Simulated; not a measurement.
# GdN: one change and its effect

System: GdN (2 atoms in the cell).
Method of the first run: DFT, LDA, all-electron LAPW, scalar-relativistic, spin-polarised.

The structure derives from an entry of the Crystallography Open Database. Text and figures count atoms from 1; the logs count them from 0 in places.

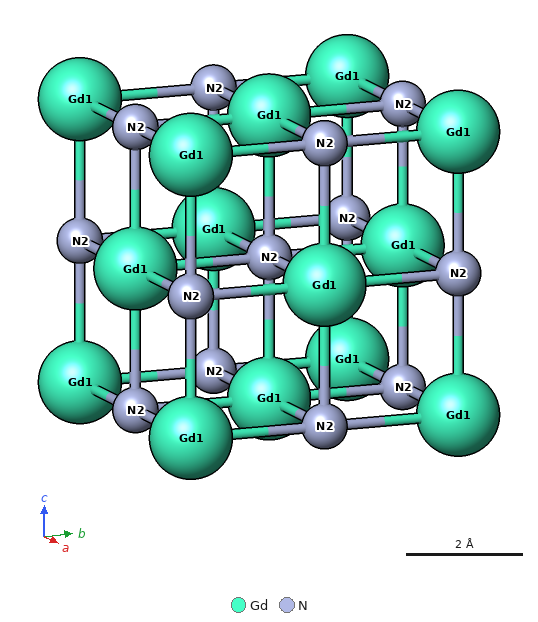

Figure 1. The structure (ball-and-stick view of the cell 4 times as large as that of the calculation, set on its symmetry axes, seen slightly off an axis; atoms are numbered from 1 in the order of the input). Near neighbours in the crystal (not all of them lie inside the picture): Gd has 6 N at 2.50 Å; N has 6 Gd at 2.50 Å.

### Input file, the first run
```yaml
crystal:
  lattice:
    - [0.0, 2.4995, 2.4995]
    - [2.4995, 0.0, 2.4995]
    - [2.4995, 2.4995, 0.0]
  atoms:
    - { symbol: Gd, position: [0.0, 0.0, 0.0], spin: 7.0 }
    - { symbol: "N", position: [0.5, 0.5, 0.5] }
magnetization:
  spin_polarized: true
kpoints:
  mp_grid: { grid: [11, 11, 11] }
  band_path:
    path:
      - [0.0, 0.0, 0.0]
      - [0.5, 0.0, 0.5]
      - [0.625, 0.25, 0.625]
      - [0.375, 0.375, 0.75]
      - [0.0, 0.0, 0.0]
      - [0.5, 0.5, 0.5]
      - [0.5, 0.25, 0.75]
      - [0.5, 0.0, 0.5]
    npoints: 5
scf:
  occupations: { method: fermi_dirac, width: 0.05 }
hamiltonian:
  xc: lda
  pseudopotentials: { kind: all_electron, lapw: { basis_error: 0.001 } }
output:
  forces: true
  stress: true
  eigenvalues: true
```

Hardware: 1 thread of an x86-64 CPU, shared host.

### Output, shortened to warnings, some set-up lines, iterations and results (the first run)
```
Basis set: ecut = 273.1525249958256 eV, 331 PW (Γ), exchange–correlation at level 2
Symmetry: 48 space group operations
k-points: 56 of 1331
Initial density: superposition of atomic densities (chi_scale 0.1, normalization cell, long waves kept (reshape's long-wave potential 0.00 eV rms))
[...]
SCF iter   1: F=—  HF=-307973.670526 eV  |F-HF|=—  |Δ(HF+E_count)|=         —  Δρ=5.54e-2 (↑5.19e-2 ↓5.54e-2)  dr2=5.60e0  dr2_m=9.39e-4  M=7.000 μB ∫|m|=7.072 μB  β_m=0.30  …
SCF iter   2: F=—  HF=-307971.621174 eV  |F-HF|=—  |Δ(HF+E_count)|=    2.05e0  Δρ=1.01e-2 (↑1.01e-2 ↓7.68e-3)  dr2=5.23e-2  dr2_m=2.54e-3  M=6.990 μB ∫|m|=7.139 μB  β_m=0.28  …
SCF iter   3: F=—  HF=-307971.540423 eV  |F-HF|=—  |Δ(HF+E_count)|=         —  Δρ=9.63e-3 (↑6.19e-3 ↓9.63e-3)  dr2=1.10e-1  dr2_m=1.24e-3  M=7.000 μB ∫|m|=7.137 μB  β_m=0.47  …
SCF iter   4: F=—  HF=-307971.552821 eV  |F-HF|=—  |Δ(HF+E_count)|=   1.24e-2  Δρ=1.77e-3 (↑1.77e-3 ↓1.55e-3)  dr2=1.91e-3  dr2_m=2.33e-4  M=6.999 μB ∫|m|=7.155 μB  β_m=0.43  …
SCF iter   5: F=—  HF=-307971.561377 eV  |F-HF|=—  |Δ(HF+E_count)|=   8.56e-3  Δρ=1.29e-3 (↑1.29e-3 ↓7.05e-4)  dr2=1.75e-3  dr2_m=5.46e-5  M=6.999 μB ∫|m|=7.160 μB  β_m=0.71  …
SCF iter   6: F=—  HF=-307971.563944 eV  |F-HF|=—  |Δ(HF+E_count)|=         —  Δρ=1.69e-3 (↑1.69e-3 ↓1.54e-3)  dr2=5.28e-3  dr2_m=7.72e-6  M=6.999 μB ∫|m|=7.159 μB  β_m=0.71  …
SCF iter   7: F=—  HF=-307971.566195 eV  |F-HF|=—  |Δ(HF+E_count)|=   2.25e-3  Δρ=6.03e-4 (↑5.97e-4 ↓6.03e-4)  dr2=4.41e-4  dr2_m=5.85e-7  M=6.999 μB ∫|m|=7.160 μB  β_m=0.61  …
SCF iter   8: F=—  HF=-307971.565410 eV  |F-HF|=—  |Δ(HF+E_count)|=   7.85e-4  Δρ=3.67e-4 (↑3.67e-4 ↓3.53e-4)  dr2=2.64e-4  dr2_m=3.08e-7  M=6.999 μB ∫|m|=7.160 μB  β_m=0.57  …
SCF iter   9: F=—  HF=-307971.565472 eV  |F-HF|=—  |Δ(HF+E_count)|=   6.21e-5  Δρ=1.45e-4 (↑1.45e-4 ↓1.31e-4)  dr2=3.82e-5  dr2_m=5.55e-8  M=6.999 μB ∫|m|=7.160 μB  β_m=0.53  …
SCF iter  10: F=—  HF=-307971.565495 eV  |F-HF|=—  |Δ(HF+E_count)|=   2.30e-5  Δρ=2.53e-5 (↑2.53e-5 ↓2.39e-5)  dr2=1.12e-6  dr2_m=6.05e-9  M=6.999 μB ∫|m|=7.160 μB  β_m=0.58  …
SCF iter  11: F=—  HF=-307971.565497 eV  |F-HF|=—  |Δ(HF+E_count)|=   1.68e-6  Δρ=4.60e-6 (↑4.60e-6 ↓3.71e-6)  dr2=2.05e-8  dr2_m=1.24e-9  M=7.000 μB ∫|m|=7.160 μB  β_m=0.79  …
SCF iter  12: F=-307971.565497 eV  HF=-307971.565497 eV  |F-HF|=9.90e-10  |Δ(HF+E_count)|=   2.19e-7  Δρ=1.53e-6 (↑4.48e-7 ↓1.53e-6)  dr2=8.37e-10  dr2_m=2.43e-10  M=7.000 μB …
SCF 1 converged in 12 iterations: F = -307971.565497 eV  dr2 = 8.37e-10
NSCF: frozen V_eff on 36 k-points
SCF converged after 12 iterations
Magnetization: 6.9995 μB (24.9998 up, 18.0002 down)
Absolute magnetization: 7.1597 μB (∫|ρ↑−ρ↓|)
Spin contamination: 0.0219 ħ² per cell (⟨S²⟩ above its minimum at these occupations)
Per-site moments (μB) at R_I (Å): [(6.975287660093816, 1.4292290501686746), (-0.07964222339345683, 1.070270912585873)]
Free energy (F): -307971.565497 eV
Harris-Foulkes:  -307971.565497 eV  (|F-HF|=9.90e-10)
Internal energy: -307971.564799 eV  (E = F + TS)
E sigma→0 (E₀):  -307971.565148 eV
Entropy (-TS):   -0.000698 eV (-0.349 meV/atom)
Fermi energy:    16.171817 eV
--- Per-component energies (eV) ---
  E_band       = -4018.054251
  E_kinetic    = 334536.493002
  E_xc         = -6775.095485
  E_electrostatic = -635732.962316  (all electrons and nuclei)
  E_smearing   = -0.000698  (= −TS)
  E_closure    = 0.000000  (closes the sum)
  E_atoms      = -307944.618601  (free atoms, spherical and without spin; not in F)
  Σ components = -307971.565497   (vs F -307971.565497, Δ=0.00e0)
  Basis errors (estimates in eV, not in F): energy 3.5e-4 per atom: plane waves 3.0e-4 (1.6e-4 summed), levels above the bands 8.4e-43, relativity 9.1e-8, radial functions 5.5e-5, core shells 1.7e-10; eigenvalues (radial functions only) 2.3e-6; not estimated: angular momenta, meshes, grids; target …
--- Forces (eV/Å), atoms counted from 1 ---
  atom   1  Gd    -0.00000000     0.00000000     0.00000000
  atom   2  N      0.00000000    -0.00000000    -0.00000000
  max |Σ_I F_I| component: 7.56e-31 eV/Å
--- Stress (GPa, compression-positive) ---
      -10.513354       0.000000      -0.000000
        0.000000     -10.513354      -0.000000
       -0.000000      -0.000000     -10.513354
  P = ⅓ Tr σ = -10.5134 GPa (-105.134 kbar)
```

The second run used a changed input.

### The two runs side by side

```tsv
quantity	the first run	the second run
outcome	converged	converged
free energy per atom (eV)	−153985.7827	−154038.5323
net moment of the cell (μB)	7.00	7.00
absolute moment of the cell (μB)	7.16	7.20
pressure (GPa)	−10.51	−6.68
largest force (eV/Å)	0.000	0.000
SCF iterations	12	11
irreducible k-points	56	56
plane waves at Γ	331	331
wall time (shared host)	43 s	39 s
```

Which change of the input explains these differences?

The change (lines with − go, lines with + come):
```diff
-  xc: lda
+  xc: pbesol
```

The total energies belong to different methods, so their difference says nothing on which is more stable or more accurate. The pressure goes from −10.51 to −6.68 GPa. The functional changes from LDA to PBEsol. Along LDA, PBEsol, PBE and RPBE the binding weakens and the preferred volume grows, so the same cell is under more pressure with the later ones. The SCF takes 11 iterations against 12.

### Output, shortened to warnings, some set-up lines, iterations and results (the second run)
```
Basis set: ecut = 273.5355340686384 eV, 331 PW (Γ), exchange–correlation at level 2
Symmetry: 48 space group operations
k-points: 56 of 1331
Initial density: superposition of atomic densities (chi_scale 0.1, normalization cell, long waves kept (reshape's long-wave potential 0.00 eV rms))
[...]
SCF iter   1: F=—  HF=-308079.015306 eV  |F-HF|=—  |Δ(HF+E_count)|=         —  Δρ=5.42e-2 (↑5.04e-2 ↓5.42e-2)  dr2=5.34e0  dr2_m=1.03e-3  M=7.000 μB ∫|m|=7.075 μB  β_m=0.30  …
SCF iter   2: F=—  HF=-308077.082686 eV  |F-HF|=—  |Δ(HF+E_count)|=    1.93e0  Δρ=9.56e-3 (↑9.56e-3 ↓7.39e-3)  dr2=4.15e-2  dr2_m=2.79e-3  M=6.990 μB ∫|m|=7.147 μB  β_m=0.28  …
SCF iter   3: F=—  HF=-308077.025377 eV  |F-HF|=—  |Δ(HF+E_count)|=         —  Δρ=9.49e-3 (↑5.85e-3 ↓9.49e-3)  dr2=1.01e-1  dr2_m=1.44e-3  M=6.999 μB ∫|m|=7.147 μB  β_m=0.48  …
SCF iter   4: F=—  HF=-308077.051376 eV  |F-HF|=—  |Δ(HF+E_count)|=   2.60e-2  Δρ=1.76e-3 (↑1.74e-3 ↓1.76e-3)  dr2=1.76e-3  dr2_m=3.40e-4  M=6.999 μB ∫|m|=7.173 μB  β_m=0.43  …
SCF iter   5: F=—  HF=-308077.060629 eV  |F-HF|=—  |Δ(HF+E_count)|=         —  Δρ=1.11e-3 (↑1.11e-3 ↓5.20e-4)  dr2=5.81e-4  dr2_m=1.26e-4  M=7.000 μB ∫|m|=7.188 μB  β_m=0.43  …
SCF iter   6: F=—  HF=-308077.062816 eV  |F-HF|=—  |Δ(HF+E_count)|=   2.19e-3  Δρ=4.71e-4 (↑4.44e-4 ↓4.71e-4)  dr2=3.15e-5  dr2_m=5.38e-5  M=7.000 μB ∫|m|=7.190 μB  β_m=0.64  …
SCF iter   7: F=—  HF=-308077.064125 eV  |F-HF|=—  |Δ(HF+E_count)|=   1.31e-3  Δρ=4.07e-4 (↑4.07e-4 ↓1.97e-4)  dr2=1.32e-4  dr2_m=8.56e-6  M=7.000 μB ∫|m|=7.193 μB  β_m=0.60  …
SCF iter   8: F=—  HF=-308077.064548 eV  |F-HF|=—  |Δ(HF+E_count)|=   4.22e-4  Δρ=3.50e-5 (↑3.28e-5 ↓3.50e-5)  dr2=1.73e-7  dr2_m=3.04e-7  M=7.000 μB ∫|m|=7.195 μB  β_m=0.70  …
SCF iter   9: F=—  HF=-308077.064568 eV  |F-HF|=—  |Δ(HF+E_count)|=   2.03e-5  Δρ=4.44e-5 (↑4.44e-5 ↓2.06e-5)  dr2=1.57e-6  dr2_m=6.09e-8  M=7.000 μB ∫|m|=7.195 μB  β_m=0.62  …
SCF iter  10: F=—  HF=-308077.064568 eV  |F-HF|=—  |Δ(HF+E_count)|=   9.66e-8  Δρ=9.44e-6 (↑9.44e-6 ↓6.33e-6)  dr2=4.62e-9  dr2_m=1.75e-8  M=7.000 μB ∫|m|=7.195 μB  β_m=0.75  …
SCF iter  11: F=-308077.064568 eV  HF=-308077.064568 eV  |F-HF|=3.84e-9  |Δ(HF+E_count)|=   7.45e-9  Δρ=2.41e-6 (↑2.24e-7 ↓2.41e-6)  dr2=2.79e-9  dr2_m=4.22e-10  M=7.000 μB …
SCF 1 converged in 11 iterations: F = -308077.064568 eV  dr2 = 2.79e-9
NSCF: frozen V_eff on 36 k-points
SCF converged after 11 iterations
Magnetization: 6.9998 μB (24.9999 up, 18.0001 down)
Absolute magnetization: 7.1952 μB (∫|ρ↑−ρ↓|)
Spin contamination: 0.0251 ħ² per cell (⟨S²⟩ above its minimum at these occupations)
Per-site moments (μB) at R_I (Å): [(6.986876295490113, 1.4299585034907145), (-0.09757384577110173, 1.0695414592638328)]
Free energy (F): -308077.064568 eV
Harris-Foulkes:  -308077.064568 eV  (|F-HF|=3.84e-9)
Internal energy: -308077.063914 eV  (E = F + TS)
E sigma→0 (E₀):  -308077.064241 eV
Entropy (-TS):   -0.000653 eV (-0.327 meV/atom)
Fermi energy:    16.379984 eV
--- Per-component energies (eV) ---
  E_band       = -4018.862647
  E_kinetic    = 334712.619741
  E_xc         = -6881.816791
  E_electrostatic = -635907.866863  (all electrons and nuclei)
  E_smearing   = -0.000653  (= −TS)
  E_closure    = 0.000000  (closes the sum)
  E_atoms      = -308050.600475  (free atoms, spherical and without spin; not in F)
  Σ components = -308077.064568   (vs F -308077.064568, Δ=0.00e0)
  Basis errors (estimates in eV, not in F): energy 3.5e-4 per atom: plane waves 2.9e-4 (1.6e-4 summed), levels above the bands 7.8e-43, relativity 1.1e-7, radial functions 5.7e-5, core shells 2.6e-10; eigenvalues (radial functions only) 4.7e-6; not estimated: angular momenta, meshes, grids; target …
--- Forces (eV/Å), atoms counted from 1 ---
  atom   1  Gd     0.00000000     0.00000000     0.00000000
  atom   2  N      0.00000000    -0.00000000     0.00000000
  max |Σ_I F_I| component: 2.01e-30 eV/Å
--- Stress (GPa, compression-positive) ---
       -6.678127       0.000000       0.000000
        0.000000      -6.678127       0.000000
        0.000000       0.000000      -6.678127
  P = ⅓ Tr σ = -6.6781 GPa (-66.781 kbar)
```

For the first run: The cell is under a tension of 10.5 GPa at this level, so it is not at its equilibrium volume. For the second run: The cell is under a tension of 6.7 GPa at this level, so it is not at its equilibrium volume.
